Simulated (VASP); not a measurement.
# A VASP study of Te2Pt (Moncheite) (LDA): structure first, properties next, part 2 of 5

Aim: relax Te2Pt (Moncheite) with LDA, compute its properties on that cell and hold them against experiment. The start is a cell from a database of measured crystal structures.

VASP 6.6.1, plane waves and PAW; the level of theory is named at each step.

Still holding for the runs below: The k-mesh is coarse for a metal.

So far. Step 2 (Relaxing cell and atoms (LDA)): It ends with forces under 0.001 eV/Å and a pressure of 0.01 GPa. The volume lies -1.2 % from that of the database's start, which holds the thermal and zero-point expansion of its experiment. Step 3 (Second relaxation): It ends with forces under 0.001 eV/Å and a pressure of 0.00 GPa. The volume moved by under 0.01 %: the run met its threshold at the first step. The relaxed cell has a = 4.017, c = 5.122 Å (conventional setting).

The database entry behind the starting cell differs from later determinations by our own check (about 0.4 % short, ideal inner coordinate), so it need not match the best structure at ambient conditions.

## Step 4: Density, ELF and potential (LDA)

Level of this step: LDA; plane waves and PAW (Te, Pt) (VASP).

The relaxed cell gets a fresh self-consistent run, on a basis set for its own volume, to fix the density and to check the remaining stress.

File INCAR:

```
SYSTEM = Te2Pt
PREC = Accurate
ENCUT = 400
EDIFF = 1E-06
NELM = 100
ISMEAR = 0
SIGMA = 0.05
LREAL = .FALSE.
ALGO = Normal
GGA = CA
NBANDS = 17
LASPH = .TRUE.
LORBIT = 11
LWAVE = .FALSE.
LCHARG = .TRUE.
ISIF = 2
LELF = .TRUE.
LVHAR = .TRUE.
```

File POSCAR:

```
Te2Pt
1.0
    4.0172852372      0.0000000000      0.0000000000
   -2.0086426186      3.4790710697      0.0000000000
    0.0000000000      0.0000000000      5.1216661010
Te Pt
2 1
Direct
    0.3333333333      0.6666666667      0.2623624959
    0.6666666667      0.3333333333      0.7376375041
    0.0000000000      0.0000000000      0.0000000000
```

File KPOINTS:

```
Automatic mesh
0
Gamma
6 6 4
0 0 0
```

Potentials, in the order of the species: Te and Pt (LDA family, release 64).

Command:

```console
$ mpirun -np 2 vasp_std
```

The log of the run:

```text
[banner, memory and clock lines left out]
running    2 mpi-ranks, on    1 nodes
 distrk:  each k-point on    2 cores,    1 groups
 distr:  one band on    1 cores,    2 groups

 POSCAR found type information on POSCAR TePt
 POSCAR found :  2 types and       3 ions
 LDA part: xc-table for (Slater(with rela. corr.)+CA(PZ))
 , standard interpolation
|                                                                             |
|           W    W    AA    RRRRR   N    N  II  N    N   GGGG   !!!           |
|           W    W   A  A   R    R  NN   N  II  NN   N  G    G  !!!           |
|           W    W  A    A  R    R  N N  N  II  N N  N  G       !!!           |
|           W WW W  AAAAAA  RRRRR   N  N N  II  N  N N  G  GGG   !            |
|           WW  WW  A    A  R   R   N   NN  II  N   NN  G    G                |
|           W    W  A    A  R    R  N    N  II  N    N   GGGG   !!!           |
|                                                                             |
|     The number of bands has been changed from the values supplied in        |
|     The orbitals not found in the WAVECAR file will be initialized with     |
|     random numbers, which is usually adequate. For correlated               |
|     calculations, however, you should redo the groundstate calculation.     |
|     I found NBANDS = 17. Now, NBANDS = 18.                                  |
|                                                                             |

 POSCAR, INCAR and KPOINTS ok, starting setup
 FFT: planning ... GRIDC
 FFT: planning ... GRID_SOFT
 FFT: planning ... GRID
 WAVECAR not read
 entering main loop
       N       E                     dE             d eps       ncg     rms          rms(c)
DAV:   1     0.851164350822E+02    0.85116E+02   -0.78874E+03   872   0.830E+02
DAV:   2    -0.130516473017E+02   -0.98168E+02   -0.95876E+02  1122   0.176E+02
DAV:   3    -0.167931203371E+02   -0.37415E+01   -0.37192E+01   998   0.343E+01
DAV:   4    -0.168432874716E+02   -0.50167E-01   -0.50156E-01  1140   0.443E+00
DAV:   5    -0.168441199276E+02   -0.83246E-03   -0.83244E-03  1050   0.477E-01    0.139E+01
DAV:   6    -0.165239975403E+02    0.32012E+00   -0.20430E+00   928   0.116E+01    0.858E+00
DAV:   7    -0.164215142374E+02    0.10248E+00   -0.50041E-01   886   0.660E+00    0.379E+00
DAV:   8    -0.163843413642E+02    0.37173E-01   -0.81881E-02   934   0.230E+00    0.879E-01
DAV:   9    -0.163830530202E+02    0.12883E-02   -0.71912E-03   918   0.616E-01    0.441E-01
DAV:  10    -0.163829092992E+02    0.14372E-03   -0.89645E-04   996   0.182E-01    0.823E-02
DAV:  11    -0.163828973418E+02    0.11957E-04   -0.12822E-04   926   0.666E-02    0.443E-02
DAV:  12    -0.163828988130E+02   -0.14711E-05   -0.68878E-06  1078   0.171E-02    0.303E-02
DAV:  13    -0.163828980313E+02    0.78165E-06   -0.15275E-06   688   0.962E-03
   1 F= -.16382898E+02 E0= -.16382490E+02  d E =-.816328E-03
```

Run time: 19 s. Hardware: 2 MPI ranks of AMD EPYC 7R43, shared host; peak memory 0.2 GiB; 37 s of CPU time.

OUTCAR, selected parts (step 4):

```text
The static configuration has the point symmetry D_3d.

 Found     24 irreducible k-points:

   k-points           NKPTS =     24   k-points in BZ     NKDIM =     24   number of bands    NBANDS=     18

   NELECT =      22.0000    total number of electrons

 E-fermi :   8.9378

 k-point     1 :       0.0000    0.0000    0.0000
  band No.  band energies     occupation
    ...
      6       5.0730      2.00000
      7       5.0730      2.00000
      8       6.2038      2.00000
      9       8.4303      2.00000
     10       8.4303      2.00000
     11       9.8391      0.00000
     12       9.8391      0.00000
     13      10.5343      0.00000
     14      11.4530      0.00000
     15      13.2019      0.00000
    ...

 k-point     2 :       0.1667    0.0000    0.0000
  band No.  band energies     occupation
    ...
      7       4.9475      2.00000
      8       5.7969      2.00000
      9       7.0461      2.00000
     10       7.6172      2.00000
     11       8.6114      2.00000
     12      10.4997      0.00000
     13      10.7914      0.00000
     14      12.7810      0.00000
     15      13.7500      0.00000
     16      15.3551      0.00000
    ...

  Total        0.0110962      0.0110962      0.0184214      0.0000000      0.0000000      0.0000000
  in kB        0.2483575      0.2483575      0.4123124      0.0000000      0.0000000      0.0000000
  external PRESSURE =       0.3030091 kB  Pullay stress =       0.0000000 kB

 POSITION                                       TOTAL-FORCE (eV/Angst)
 -----------------------------------------------------------------------------------
     -0.00000      2.31938      1.34373         0.000000     -0.000000      0.000173
      2.00864      1.15969      3.77793        -0.000000      0.000000     -0.000173
      0.00000      0.00000      0.00000        -0.000000      0.000000      0.000000
 -----------------------------------------------------------------------------------
    total drift:                                0.000000     -0.000000     -0.000000

  FREE ENERGIE OF THE ION-ELECTRON SYSTEM (eV)
  ---------------------------------------------------
  free  energy   TOTEN  =       -16.3828980313 eV

  energy  without entropy=      -16.3820817031  energy(sigma->0) =      -16.38248987

 total charge
# of ion       s       p       d       tot
------------------------------------------
    1        1.403   1.877   0.080   3.359
    2        1.403   1.877   0.080   3.359
    3        0.683   0.652   8.117   9.452
--------------------------------------------------
tot          3.488   4.405   8.278  16.171

[... 7 parts as in an earlier step ...]

[... 5 further parts left out ...]
```

Numbers from this step:

* SCF cycles: 13
* bands: 18
* pressure: 0.03030 GPa

Valence electrons inside each PAW sphere by angular momentum. Sphere charges, by row:

| atom | s (e) | p (e) | d (e) | tot (e) |
| --- | --- | --- | --- | --- |
| Te1 | 1.403 | 1.877 | 0.08 | 3.359 |
| Te2 | 1.403 | 1.877 | 0.08 | 3.359 |
| Pt3 | 0.683 | 0.652 | 8.117 | 9.452 |

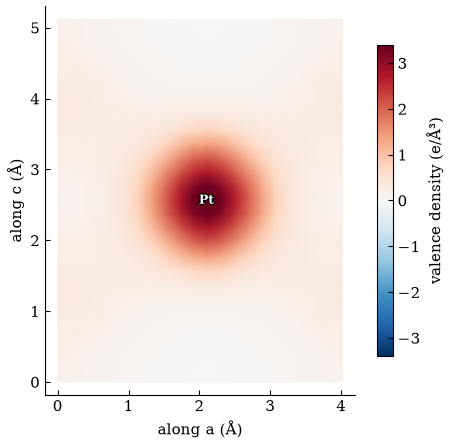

Valence density in the ac plane at fractional y = 0.000, with atoms of Pt within 0.2 Å of it. It is the smooth field of the valence electrons, not physical close to the nuclei. The map starts off the cell's origin, so that atoms lie inside it.

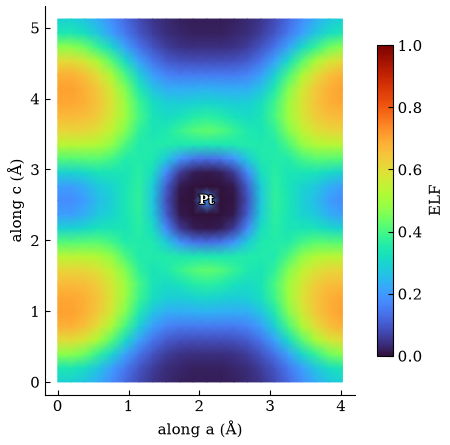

ELF in the ac plane at fractional y = 0.000, with atoms of Pt within 0.2 Å of it. It is the smooth field of the valence electrons, not physical close to the nuclei. The map starts off the cell's origin, so that atoms lie inside it.

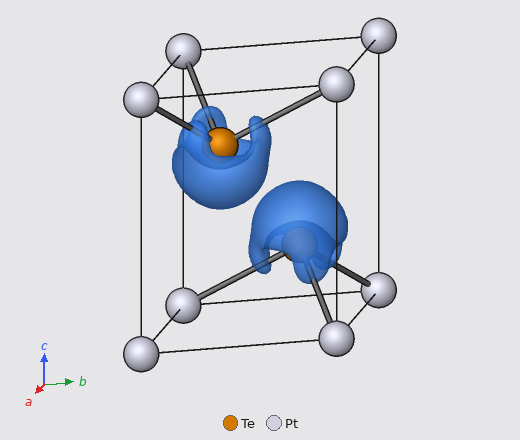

Surface of ELF = 0.82. Bonds to atoms that aren't drawn are left out.

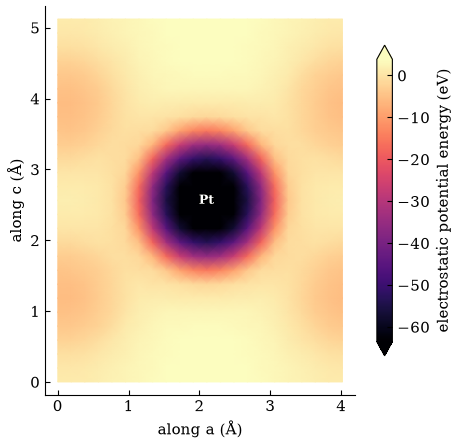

Electrostatic potential energy in the ac plane at fractional y = 0.000, with atoms of Pt within 0.2 Å of it. With pseudopotentials it is smooth inside the atoms' cores, unlike the true potential. The map starts off the cell's origin, so that atoms lie inside it.

In this run the pressure is 0.03 GPa, small enough to go on.

## Step 5: Bands along the symmetry lines (LDA)

Levels along the symmetry lines show where the bands peak and cross; KPOINTS_OPT computes them in the converged potential.

File INCAR:

```
SYSTEM = Te2Pt
PREC = Accurate
ENCUT = 400
EDIFF = 1E-06
NELM = 100
ISMEAR = 0
SIGMA = 0.05
LREAL = .FALSE.
ALGO = Normal
GGA = CA
NBANDS = 24
LASPH = .TRUE.
LORBIT = 11
LWAVE = .FALSE.
LCHARG = .FALSE.
KPAR = 2
```

POSCAR is that of step 4.

KPOINTS is that of step 4.

File KPOINTS_OPT:

```
Line mode
16
Line-mode
Reciprocal
  0.00000000   0.00000000   0.00000000 GAMMA
  0.50000000   0.00000000   0.00000000 M

  0.50000000   0.00000000   0.00000000 M
  0.33333333   0.33333333   0.00000000 K

  0.33333333   0.33333333   0.00000000 K
  0.00000000   0.00000000   0.00000000 GAMMA

  0.00000000   0.00000000   0.00000000 GAMMA
  0.00000000   0.00000000   0.50000000 A

  0.00000000   0.00000000   0.50000000 A
  0.50000000   0.00000000   0.50000000 L

  0.50000000   0.00000000   0.50000000 L
  0.33333333   0.33333333   0.50000000 H

  0.33333333   0.33333333   0.50000000 H
  0.00000000   0.00000000   0.50000000 A

  0.50000000   0.00000000   0.50000000 L
  0.50000000   0.00000000   0.00000000 M

  0.33333333   0.33333333   0.00000000 K
  0.33333333   0.33333333   0.50000000 H
```

Command:

```console
$ mpirun -np 2 vasp_std
```

The log of the run:

```text
[... set-up lines as in an earlier step ...]
 entering main loop
       N       E                     dE             d eps       ncg     rms          rms(c)
DAV:   1     0.801130916775E+02    0.80113E+02   -0.76616E+03  1168   0.625E+02
DAV:   2    -0.133085772224E+02   -0.93422E+02   -0.88996E+02  1408   0.145E+02
DAV:   3    -0.168009662149E+02   -0.34924E+01   -0.34735E+01  1464   0.270E+01
DAV:   4    -0.168430936292E+02   -0.42127E-01   -0.42123E-01  1360   0.345E+00
DAV:   5    -0.168441172554E+02   -0.10236E-02   -0.10236E-02  1472   0.511E-01    0.138E+01
DAV:   6    -0.165264106708E+02    0.31771E+00   -0.16027E+00  1312   0.872E+00    0.853E+00
DAV:   7    -0.164236396520E+02    0.10277E+00   -0.37487E-01  1240   0.492E+00    0.392E+00
DAV:   8    -0.163837042230E+02    0.39935E-01   -0.77364E-02  1464   0.186E+00    0.772E-01
DAV:   9    -0.163830726043E+02    0.63162E-03   -0.45570E-03  1368   0.375E-01    0.408E-01
DAV:  10    -0.163829024627E+02    0.17014E-03   -0.44449E-04  1416   0.111E-01    0.768E-02
DAV:  11    -0.163828975874E+02    0.48752E-05   -0.10124E-04  1376   0.451E-02    0.292E-02
DAV:  12    -0.163828977723E+02   -0.18489E-06   -0.37927E-06  1432   0.127E-02
   1 F= -.16382898E+02 E0= -.16382490E+02  d E =-.816506E-03
 Start KPOINTS_OPT (optional k-point list driver)
k-point batch [1-24\144]
       N       E                     dE             ncg
DAV:   1     0.418740944443E+04   -0.51545E+04     1160
DAV:   2     0.193493428553E+04   -0.22525E+04     1392
DAV:   3     0.185078306202E+04   -0.84151E+02     1480
DAV:   4     0.184967141136E+04   -0.11117E+01     1320
DAV:   5     0.184964186270E+04   -0.29549E-01     1512
DAV:   6     0.184964084524E+04   -0.10175E-02     1368
DAV:   7     0.184964080873E+04   -0.36502E-04     1496
DAV:   8     0.184964080742E+04   -0.13174E-05     1056
DAV:   9     0.184964080731E+04   -0.10258E-06     1088
[...]
k-point batch [121-144\144]
       N       E                     dE             ncg
DAV:   1     0.400549084231E+04   -0.11534E+05     1168
DAV:   2     0.181048879184E+04   -0.21950E+04     1448
DAV:   3     0.173340820218E+04   -0.77081E+02     1424
DAV:   4     0.173235835909E+04   -0.10498E+01     1416
DAV:   5     0.173233072532E+04   -0.27634E-01     1488
DAV:   6     0.173232980219E+04   -0.92313E-03     1448
DAV:   7     0.173232976977E+04   -0.32416E-04     1504
DAV:   8     0.173232976866E+04   -0.11171E-05     1128
DAV:   9     0.173232976856E+04   -0.99003E-07     1120
```

The job ended after 93 s (2 MPI ranks; peak memory 0.28 GiB).

From OUTCAR (step 5):

```text
   k-points           NKPTS =     24   k-points in BZ     NKDIM =     24   number of bands    NBANDS=     24

   NELECT =      22.0000    total number of electrons

 E-fermi :   8.9378

 k-point     1 :       0.0000    0.0000    0.0000
  band No.  band energies     occupation
    ...
      6       5.0729      2.00000
      7       5.0729      2.00000
      8       6.2038      2.00000
      9       8.4302      2.00000
     10       8.4302      2.00000
     11       9.8392      0.00000
     12       9.8392      0.00000
     13      10.5344      0.00000
     14      11.4529      0.00000
     15      13.2017      0.00000
    ...

  Total        0.0076647      0.0076647      0.0170101      0.0000000      0.0000000     -0.0000000
  in kB        0.1715538      0.1715538      0.3807249      0.0000000      0.0000000     -0.0000000
  external PRESSURE =       0.2412775 kB  Pullay stress =       0.0000000 kB

 POSITION                                       TOTAL-FORCE (eV/Angst)
 -----------------------------------------------------------------------------------
     -0.00000      2.31938      1.34373         0.000000      0.000000      0.000096
      2.00864      1.15969      3.77793        -0.000000     -0.000000     -0.000096
      0.00000      0.00000      0.00000        -0.000000      0.000000      0.000000
 -----------------------------------------------------------------------------------
    total drift:                                0.000000     -0.000000     -0.000000

  FREE ENERGIE OF THE ION-ELECTRON SYSTEM (eV)
  ---------------------------------------------------
  free  energy   TOTEN  =       -16.3828977723 eV

  energy  without entropy=      -16.3820812668  energy(sigma->0) =      -16.38248952

[... 7 parts as in an earlier step ...]

[... 9 further parts left out ...]
```

Spin-orbit coupling is off here; with elements this heavy it splits and shifts levels by tenths of an eV or more.

Numbers from this step:

| Item | Value |
| --- | --- |
| SCF cycles | 12 |
| bands | 24 |
| pressure | 0.02413 GPa |

The electronic bands at the labelled points (eV, zero at the Fermi level; # counts the bands kept):

| point | #6 | #7 | #8 | #9 | #10 | #11 | #12 | #13 |
| --- | --- | --- | --- | --- | --- | --- | --- | --- |
| Γ | -2.73 | -0.51 | -0.51 | 0.90 | 0.90 | 1.60 | 2.52 | 4.26 |
| M | -3.55 | -3.50 | -3.44 | -2.93 | 0.08 | 2.65 | 3.89 | 5.34 |
| K | -3.74 | -2.02 | -1.87 | -1.87 | -0.22 | -0.22 | 2.58 | 6.43 |
| Γ | -2.73 | -0.51 | -0.51 | 0.90 | 0.90 | 1.60 | 2.52 | 4.26 |
| A | -2.36 | -1.36 | -1.29 | -1.29 | 2.27 | 2.27 | 4.12 | 4.96 |
| L | -3.50 | -3.31 | -2.39 | -0.73 | 0.32 | 1.38 | 4.26 | 4.42 |
| H | -4.13 | -3.58 | -2.77 | -2.77 | 2.60 | 2.60 | 5.88 | 6.75 |
| A | -2.36 | -1.36 | -1.29 | -1.29 | 2.27 | 2.27 | 4.12 | 4.96 |
| jump to L | -3.50 | -3.31 | -2.39 | -0.73 | 0.32 | 1.38 | 4.26 | 4.42 |
| M | -3.55 | -3.50 | -3.44 | -2.93 | 0.08 | 2.65 | 3.89 | 5.34 |
| jump to K | -3.74 | -2.02 | -1.87 | -1.87 | -0.22 | -0.22 | 2.58 | 6.43 |
| H | -4.13 | -3.58 | -2.77 | -2.77 | 2.60 | 2.60 | 5.88 | 6.75 |

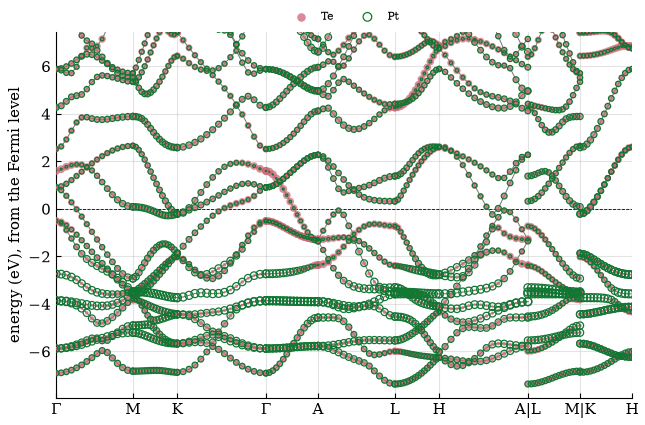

Electronic bands along the path; dots are coloured as in the legend, and their area grows with the weight.

There is no gap at this level.

(Continued in part 3 of 5.)

[Lines on the potential files, build, host, timing and source positions are cut from VASP's logs without a mark.]

[Logs are printed without paths, hosts, clocks, repeated set-up lines and the standing remarks that a program may print on its own settings, such as how far it seeks lower states.]

[Hosts, paths, dates, database ids (printed as entryN), source tags and the programs' standing remarks are cut or masked in the printed files.]

[A measured line is paired with the nearest computed mode of its activity, which favours agreement.]

[In band tables of VASP the shares of atoms and orbitals are scaled to a sum of 1 inside the atoms' spheres.]
